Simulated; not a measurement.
# Sensitivity of the G0W0 gap of Cs2HgSe2 (Pbam)

A base run on Cs2HgSe2 (Pbam), then changed inputs.

Main program and level: unnamed code; G0W0 on PBE, plane waves, PAW; PAW set soft_1.

## Step 1: The starting structure

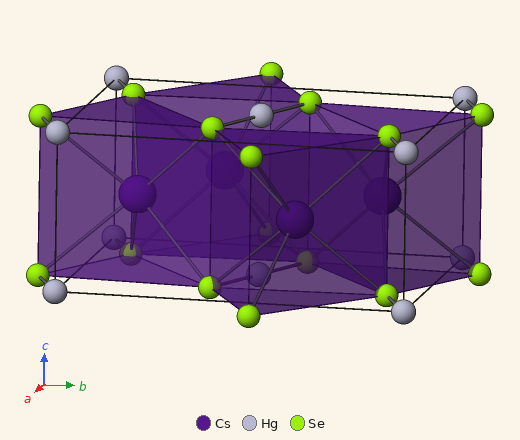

Start, viewed slightly off an axis; caesium purple, mercury light grey, selenium green. Some periodic images of atoms are drawn too.

The cell and positions come from the Crystallography Open Database and are kept as given unless a step says otherwise. Spin-orbit coupling is left out unless a step names it.

## Step 2: The base run: 2×2×2 mesh, 904 empty bands, screening to 100 eV, PAW set soft_1 files

G0W0 replaces the xc potential by the self-energy, built once from these orbitals. Only a window of levels is corrected, while the sums run over the empty bands that the input names. This step takes PAW set soft_1 files.

File input.yaml:

```yaml
crystal:
  lattice:
    - [8.1849, 0.0, 0.0]
    - [0.0, 10.3302, 0.0]
    - [0.0, 0.0, 4.7112]
  atoms:
    - { symbol: Cs, position: [0.39222, 0.83311, 0.5] }
    - { symbol: Cs, position: [0.60778, 0.16689, 0.5] }
    - { symbol: Cs, position: [0.89222, 0.66689, 0.5] }
    - { symbol: Cs, position: [0.10778, 0.33311, 0.5] }
    - { symbol: Hg, position: [0.5, 0.5, 0.0] }
    - { symbol: Hg, position: [0.0, 0.0, 0.0] }
    - { symbol: Se, position: [0.23025, 0.59445, 0.0] }
    - { symbol: Se, position: [0.76975, 0.40555, 0.0] }
    - { symbol: Se, position: [0.73025, 0.90555, 0.0] }
    - { symbol: Se, position: [0.26975, 0.09445, 0.0] }
kpoints:
  mp_grid: { grid: [2, 2, 2] }
hamiltonian:
  xc: pbe
  pseudopotentials: { kind: paw, paw: { folder: soft_1 } }
scf:
  occupations: { method: fixed }
gw:
  n_empty_bands: 904
  ecut_chi: 100
  qp_bands: [v3, c3]
  qp_kpoints: band_edges
  screening: { model: contour_deformation }
```

Command:

```bash
$ dft run input.yaml --threads 2 --pin off --max-ram 92160MiB --backend cuda --events-out ev --progress --plain --runs-dir out --devices 1 --max-vram 13GiB
```

Numbers of over 12 decimals in the logs are rounded to 6 here.

The log of the run:

```text
GPUs: using 1 of 1 available (devices: 1).
Engine: dft, x86_64-unknown-linux-gnu
Pseudopotentials: kind: paw
Pseudopotential: Cs, paw, valence charge 9, recommended cutoff 420 eV (normal), soft_1/Cs.paw
Pseudopotential: Hg, paw, valence charge 20, recommended cutoff 420 eV (normal), soft_1/Hg.paw
Pseudopotential: Se, paw, valence charge 16, recommended cutoff 420 eV (normal), soft_1/Se.paw
Functional definition: PBE
  parameter kappa = 0.804
  parameter beta = 0.066725
  exchange = pbe_x(kappa = kappa, mu = beta*pi^2/3)
  correlation = pbe_c(beta = beta)
device memory: the entry about to start is reckoned to put 3.5 GiB on a device that reports 41.9 GiB free (of which the cap on the GPU budget leaves the run 13.0 GiB)
GPU FFT provider: cuFFT
GPU libraries: cuBLAS 13.8.2, cuFFT 12.4.0, cuSOLVER 12.3.4
Crystal: 10 atoms, lattice volume = 398.340 Å³
Basis set: ecut = 420 eV, 7743 PW (Γ)
Bands: 84, of which v1, the nominal top of the filled ones, is band 70 counted from 1 (69 counted from 0)
Symmetry: 8 space group operations
Space group: Pbam (ITA 55), of the structure as read, at distance tolerance 7.4e-5 Å
k-points: 8
Non-local potential: Cs, projectors of the file, l = 0: 3, l = 1: 2, l = 2: 2, l = 3: 2
Non-local potential: Hg, projectors of the file, l = 0: 3, l = 1: 2, l = 2: 2, l = 3: 1
Non-local potential: Se, projectors of the file, l = 0: 2, l = 1: 2, l = 2: 3, l = 3: 1
PAW form: soft (Blöchl's): semilocal exchange-correlation on the pseudo side does not see the compensation charge
PAW one-centre angular grid: Cs, 194 points (default); XC on 64 Gauss nodes
PAW one-centre angular grid: Hg, 590 points (default); XC on 64 Gauss nodes
PAW one-centre angular grid: Se, 590 points (default); XC on 64 Gauss nodes
Initial density: superposition of atomic densities (chi_scale 0.1, normalization cell, long waves kept (reshape's long-wave potential 0.00 eV rms))
Initial wavefunctions: pseudopotential atomic-orbital guess
GPU buffer pool allocated for 138240 grid points (all kernels)
GPU transforms: local potential and band sums: pruned to the plane-wave sphere, on 60×72×32
Functional: x = pbe(κ = 0.804, μ = 0.219515), c = pbe(β = 0.066725)
SCF iter   1: F=—  HF=-72205.524115 eV  |F-HF|=—  |Δ(HF+E_count)|=         —  Δρ=4.02e-2  dr2=1.60e1  ethr=3.10e-3  ⟨swp⟩=4.5  Hψ=2039  notcnv=0  defer=82
preconditioner: auto → Resta (q_TF=auto, 2.292 Å⁻¹)  ε∞=3.9  [insulator: Δε(μ)=1.864 eV  Ē_g=9.449 eV  n_scr=76 (ndim 8)  ℏωp=16.2 eV  f_vac=0.021  ε∞_Penn≈3.9]
SCF iter   2: F=—  HF=-72201.080603 eV  |F-HF|=—  |Δ(HF+E_count)|=    4.44e0  Δρ=1.74e-2  dr2=2.88e0  ethr=3.10e-3  ⟨swp⟩=3.0  Hψ=1291  notcnv=0  defer=83
[...]
NSCF: frozen V_eff on 8 k-points
[...]
device memory: the entry about to start is reckoned to put 6.7 GiB on a device that reports 41.9 GiB free (of which the cap on the GPU budget leaves the run 13.0 GiB)
NSCF: frozen V_eff on 8 k-points
G₀W₀ screening: q 1/8
[... further progress lines ...]
SCF converged after 10 iterations
Free energy (F): -72199.821821 eV
Harris-Foulkes:  -72199.821821 eV  (|F-HF|=1.56e-8)
Internal energy: -72199.821821 eV  (E = F + TS)
E sigma→0 (E₀):  -72199.821821 eV
Fermi energy:    5.189591 eV
--- Per-component energies (eV) ---
  E_band       = -2929.664330
  E_kinetic    = 2174.996887
  E_local      = -22305.966395  (includes V_loc(G=0)·N_el)
  E_nonlocal   = -1162.263395
  E_hartree    = 10736.487843
  E_xc         = -1484.191039
  E_vxc        = -1417.353378  (∫ρ·V_xc dr)
  E_paw        = -48675.725778  (= ΣΔE_a)
  E_vpaw       = -1692.053708  (= ΣTr[D̂ρ^β])
  E_aug_tail   = -0.000543  (compensation charges beyond the density's cutoff)
  E_ewald      = -11483.159401
  E_smearing   = -0.000000  (= −TS)
  E_closure    = -0.000000  (closes the sum)
  Σ components = -72199.821821   (vs F -72199.821821, Δ=0.00e0)
--- Band table (eV; the first three rows and the last of 8) ---
  k-point 0: bands = [... 66 lower, 4.8476, 5.0046, 5.1275, 5.1627, 7.1886, 8.0391, 8.3098, 8.8803, ... 10 higher]
  k-point 1: bands = [... 66 lower, 4.4876, 4.6092, 4.6477, 4.8847, 7.9787, 8.0120, 8.0447, 8.1821, ... 10 higher]
  k-point 2: bands = [... 66 lower, 4.6769, 4.6769, 5.1537, 5.1537, 7.6613, 7.6613, 8.6382, 8.6382, ... 10 higher]
  k-point 7: bands = [... 66 lower, 4.5122, 4.5122, 5.0915, 5.0915, 7.5756, 7.5756, 8.3619, 8.3619, ... 10 higher]
--- G₀W₀: contour deformation, 7 samples at zero and on the imaginary axis and 1 off it, 8 q-points, 904 empty bands' worth ---
  eigenvalues of the whole cell's RPA ε∞ on this k-mesh (on a slab, of 1 + 4πα/V) = 3.6321, 3.6757, 4.6397; static W/v taken at q = 0 is 0.255629
  gw.qp_kpoints: band_edges: 8 of 8 stored k-points solved, in 1 pass; an edge of the gap read off the rows below is read off those points alone
    ik  band        ε_KS         Σx   Σc(E_QP)       V_xc       Z   E_QP_lin       E_QP  E_QP is
     0    68      5.0046   -17.5454     2.0715   -14.5410  0.7488     4.0483     4.0716  root
     0    69      5.1275   -17.5842     2.1744   -14.4495  0.7479     4.1423     4.1672  root
     0    70      5.1627   -17.7424     2.1788   -14.6022  0.7484     4.1768     4.2014  root
     0    71      7.1886    -9.4500    -2.9376   -12.8546  0.8016     7.6585     7.6556  root
     0    72      8.0391    -5.1299    -3.1530    -8.5521  0.8071     8.3095     8.3083  root
     0    73      8.3098   -10.6310    -3.2780   -14.5726  0.7837     8.9819     8.9734  root
     1    68      4.6092   -16.9703     2.1306   -13.8632  0.7452     3.6017     3.6328  root
     1    69      4.6477   -17.1496     2.1257   -14.0435  0.7465     3.6369     3.6674  root
[...]
7    70      5.0915   -17.5694     2.0374   -14.6044  0.7502     4.1414     4.1640  root
     7    71      7.5756    -5.0034    -3.0860    -8.3406  0.8075     7.8279     7.8269  root
     7    72      7.5756    -5.0034    -3.0860    -8.3406  0.8075     7.8279     7.8269  root
     7    73      8.3619   -10.3770    -3.3327   -14.3978  0.7856     9.0591     9.0499  root
```

Run time: 44 s. Hardware: 1 × NVIDIA H100 80GB HBM3 (shared by 6 runs) with 2 threads of AMD EPYC 7R13 (Zen 3), shared host; peak memory 3.6 GiB; 60 s of CPU time.

Reading the cycles: dr2 is the Hartree energy of the density residual (eV), the measure of convergence; HF is the Harris–Foulkes estimate of the energy, which meets the free energy F at convergence.

Numbers from this step:

| Item | Value |
| --- | --- |
| bands summed | 974 |
| RPA ε∞ on this mesh (eigenvalues) | 3.632, 3.676, 4.640 |
| plane waves in the screening matrix | 923 |
| q-points in the mesh | 8 |
| G0W0 gap on the mesh | 3.420 eV |
| k of the valence top | -0.5, 0, 0 |
| k of the conduction bottom | 0, 0, 0 |
| starting gap on the mesh | 1.999 eV |
| Z at the valence top | 0.7492 |
| Z at the conduction bottom | 0.8016 |
| least direct G0W0 gap on the computed points | 3.454 eV |

The gap on the mesh goes from 2.00 eV to 3.42 eV, a correction of +1.42 eV. Between the two edge states, bare exchange in place of the xc potential would open the gap by 6.52 eV, and correlation takes back 5.10 eV.

## Step 3: Variant: larger pair-density box

Changes to input.yaml since step 2:

```diff
@@ -29 +29,2 @@
   screening: { model: contour_deformation }
+  ecutfock_ratio: 2
```

The log of the run:

```text
GPUs: using 1 of 1 available (devices: 1).
[...]
GPU FFT provider: cuFFT
GPU libraries: cuBLAS 13.8.2, cuFFT 12.4.0, cuSOLVER 12.3.4
Crystal: 10 atoms, lattice volume = 398.340 Å³
Basis set: ecut = 420 eV, 7743 PW (Γ)
Bands: 84, of which v1, the nominal top of the filled ones, is band 70 counted from 1 (69 counted from 0)
Symmetry: 8 space group operations
[...]
k-points: 8
[...]
GPU buffer pool allocated for 138240 grid points (all kernels)
[...]
SCF iter   1: F=—  HF=-72205.524115 eV  |F-HF|=—  |Δ(HF+E_count)|=         —  Δρ=4.02e-2  dr2=1.60e1  ethr=3.10e-3  ⟨swp⟩=4.5  Hψ=2039  notcnv=0  defer=82
[...]
SCF iter  10: F=-72199.821821 eV  HF=-72199.821821 eV  |F-HF|=1.56e-8  |Δ(HF+E_count)|=   3.14e-7  Δρ=1.41e-6  dr2=1.62e-8  ethr=7.14e-11  ⟨swp⟩=14.5  Hψ=3086  notcnv=0
SCF 1 converged in 10 iterations: F = -72199.821821 eV  dr2 = 1.62e-8
[...]
NSCF: frozen V_eff on 8 k-points
[...]
G₀W₀ screening: q 1/8
[... further progress lines ...]
SCF converged after 10 iterations
Free energy (F): -72199.821821 eV
[...]
Internal energy: -72199.821821 eV  (E = F + TS)
E sigma→0 (E₀):  -72199.821821 eV
Fermi energy:    5.189591 eV
[...]
--- Band table (eV; the first three rows and the last of 8) ---
  k-point 0: bands = [... 66 lower, 4.8476, 5.0046, 5.1275, 5.1627, 7.1886, 8.0391, 8.3098, 8.8803, ... 10 higher]
  k-point 1: bands = [... 66 lower, 4.4876, 4.6092, 4.6477, 4.8847, 7.9787, 8.0120, 8.0447, 8.1821, ... 10 higher]
  k-point 2: bands = [... 66 lower, 4.6769, 4.6769, 5.1537, 5.1537, 7.6613, 7.6613, 8.6382, 8.6382, ... 10 higher]
  k-point 7: bands = [... 66 lower, 4.5122, 4.5122, 5.0915, 5.0915, 7.5756, 7.5756, 8.3619, 8.3619, ... 10 higher]
[...]
0    68      5.0046   -17.5454     2.0715   -14.5410  0.7488     4.0483     4.0716  root
     0    69      5.1275   -17.5842     2.1744   -14.4495  0.7479     4.1423     4.1672  root
     0    70      5.1627   -17.7424     2.1788   -14.6022  0.7484     4.1768     4.2014  root
     0    71      7.1886    -9.4500    -2.9376   -12.8546  0.8016     7.6585     7.6556  root
     0    72      8.0391    -5.1299    -3.1530    -8.5521  0.8071     8.3095     8.3083  root
     0    73      8.3098   -10.6310    -3.2780   -14.5726  0.7837     8.9819     8.9734  root
     1    68      4.6092   -16.9703     2.1306   -13.8632  0.7452     3.6017     3.6328  root
     1    69      4.6477   -17.1496     2.1257   -14.0435  0.7465     3.6369     3.6674  root
[...]
7    70      5.0915   -17.5694     2.0374   -14.6044  0.7502     4.1414     4.1640  root
     7    71      7.5756    -5.0034    -3.0860    -8.3406  0.8075     7.8279     7.8269  root
     7    72      7.5756    -5.0034    -3.0860    -8.3406  0.8075     7.8279     7.8269  root
     7    73      8.3619   -10.3770    -3.3327   -14.3978  0.7856     9.0591     9.0499  root
```

Elapsed: 66 s, on 1 × NVIDIA H100 80GB HBM3 (shared by 6 runs) with 2 threads; peak memory 3.5 GiB.

The G0W0 gap on the mesh is 3.420 eV.

Against the base:

| setting | base | variant |
| --- | --- | --- |
| ecutfock ratio | - | 2 |

| quantity | variant | base |
| --- | --- | --- |
| starting gap on the mesh | 1.999 | 1.999 |
| G0W0 gap on the mesh | 3.420 | 3.420 |
| least direct G0W0 gap on the computed points | 3.454 | 3.454 |
| Z at the valence top | 0.749 | 0.749 |
| Z at the conduction bottom | 0.802 | 0.802 |

## Step 4: Variant: other PAW set

This step: G0W0 on PBE, plane waves, PAW.

Changes to input.yaml since step 3:

```diff
@@ -20,3 +20,3 @@
   xc: pbe
-  pseudopotentials: { kind: paw, paw: { folder: soft_1 } }
+  pseudopotentials: { kind: paw, source: jth }
 scf:
@@ -29,2 +29 @@
   screening: { model: contour_deformation }
-  ecutfock_ratio: 2
```

The log of the run:

```text
Warning: <dir> the checks of this Cs dataset prove no rule for summing its radial tables, as where they were carried onto another mesh than they were made on, and Gregory's rule is taken, under which a leading mesh point left out moves its sums only by what lay on the interval it spanned. That does not make them correct, and they differ from Quantum ESPRESSO's on this file; a re-export a fraction of a mesh step off can move them. hamiltonian.pseudopotentials.radial_quadrature: simpson_from_first_knot sums it by `pw.x`'s rule; on a PAW file no value gives `pw.x`'s numbers. What more to know: hamiltonian.pseudopotentials.radial_quadrature, in the input reference
Warning: <dir> the checks of this Hg dataset prove no rule for summing its radial tables, as where they were carried onto another mesh than they were made on, and Gregory's rule is taken, under which a leading mesh point left out moves its sums only by what lay on the interval it spanned. That does not make them correct, and they differ from Quantum ESPRESSO's on this file; a re-export a fraction of a mesh step off can move them. hamiltonian.pseudopotentials.radial_quadrature: simpson_from_first_knot sums it by `pw.x`'s rule; on a PAW file no value gives `pw.x`'s numbers. What more to know: hamiltonian.pseudopotentials.radial_quadrature, in the input reference
[...]
G₀W₀ screening: q 1/8
[... further progress lines ...]
SCF converged after 9 iterations
Free energy (F): -54842.567208 eV
[...]
Internal energy: -54842.567208 eV  (E = F + TS)
E sigma→0 (E₀):  -54842.567208 eV
Fermi energy:    4.380167 eV
[...]
--- Band table (eV; the first three rows and the last of 8) ---
  k-point 0: bands = [... 38 lower, 4.0433, 4.1966, 4.3191, 4.3552, 6.3719, 7.2288, 7.4968, 8.0672, ... 6 higher]
  k-point 1: bands = [... 38 lower, 3.6811, 3.7960, 3.8349, 4.0734, 7.1766, 7.2017, 7.2272, 7.3775, ... 6 higher]
  k-point 2: bands = [... 38 lower, 3.8657, 3.8657, 4.3456, 4.3456, 6.8495, 6.8495, 7.8268, 7.8268, ... 6 higher]
  k-point 7: bands = [... 38 lower, 3.6987, 3.6987, 4.2809, 4.2809, 6.7660, 6.7660, 7.5428, 7.5428, ... 6 higher]
[...]
0    40      4.1966   -17.5423     2.0455   -14.5354  0.7474     3.2099     3.2353  root
     0    41      4.3191   -17.5762     2.1460   -14.4402  0.7465     3.3021     3.3291  root
     0    42      4.3552   -17.7396     2.1501   -14.5972  0.7470     3.3361     3.3629  root
     0    43      6.3719    -9.4386    -2.9522   -12.8363  0.8009     6.8201     6.8174  root
     0    44      7.2288    -5.0632    -3.1438    -8.4842  0.8069     7.5072     7.5059  root
     0    45      7.4968   -10.5967    -3.2821   -14.5297  0.7826     8.1562     8.1477  root
     1    40      3.7960   -16.9578     2.1080   -13.8516  0.7439     2.7640     2.7978  root
     1    41      3.8349   -17.1408     2.1022   -14.0348  0.7452     2.7979     2.8311  root
[...]
7    42      4.2809   -17.5613     2.0083   -14.5967  0.7489     3.3001     3.3246  root
     7    43      6.7660    -4.9540    -3.0806    -8.2913  0.8071     7.0237     7.0227  root
     7    44      6.7660    -4.9540    -3.0806    -8.2913  0.8071     7.0237     7.0227  root
     7    45      7.5428   -10.3240    -3.3321   -14.3383  0.7849     8.2344     8.2250  root
```

It took 2.2 min on 1 × NVIDIA H100 80GB HBM3 (shared by 6 runs) with 2 threads; peak memory 8.6 GiB; 3.5 min of CPU time.

The G0W0 gap on the mesh is 3.421 eV.

Against the base:

| setting | base | variant |
| --- | --- | --- |
| files | PAW set soft_1 | JTH PAW |

| quantity | variant | base |
| --- | --- | --- |
| starting gap on the mesh | 1.992 | 1.999 |
| G0W0 gap on the mesh | 3.421 | 3.420 |
| least direct G0W0 gap on the computed points | 3.455 | 3.454 |
| Z at the valence top | 0.748 | 0.749 |
| Z at the conduction bottom | 0.801 | 0.802 |

## Step 5: Results

```
base                    : 3.42 eV, 44 s
larger pair-density box : 3.42 eV, 66 s
other PAW set           : 3.42 eV, 2.2 min
```

Larger pair-density box: the gap moves by +0.00 eV. Other PAW set: the gap moves by +0.001 eV and the time by a factor of 3.1 (the plane-wave cutoff goes from 420 to 1200 eV). All runs here use a coarse mesh and modest cutoffs; they test settings and are not final values. The 2×2×2 mesh is coarse for this cell (its supercell is 9 Å along the shortest edge). The RPA ε∞ on it, from the PBE start, is 3.63, 3.68 and 4.64; such meshes misread the long-range screening, most where the gap is narrow. The many-body steps are scalar-relativistic: spin-orbit coupling is not in them.

[Paths, hosts, dates, memory and timing lines, banners, echoed tables and standing remarks are left out of the program output.]

[Logs are printed without paths, hosts, clocks, repeated set-up lines and the standing remarks that a program may print on its own settings, such as how far it seeks lower states.]

[Runs of the session that timed out or met a known fault of the program may be left out.]

[Cells called generated may have been cut or substituted from an entry of the Crystallography Open Database or the Materials Project.]

[Hosts, paths, dates, database ids (printed as entryN), source tags and the programs' standing remarks are cut or masked in the printed files.]
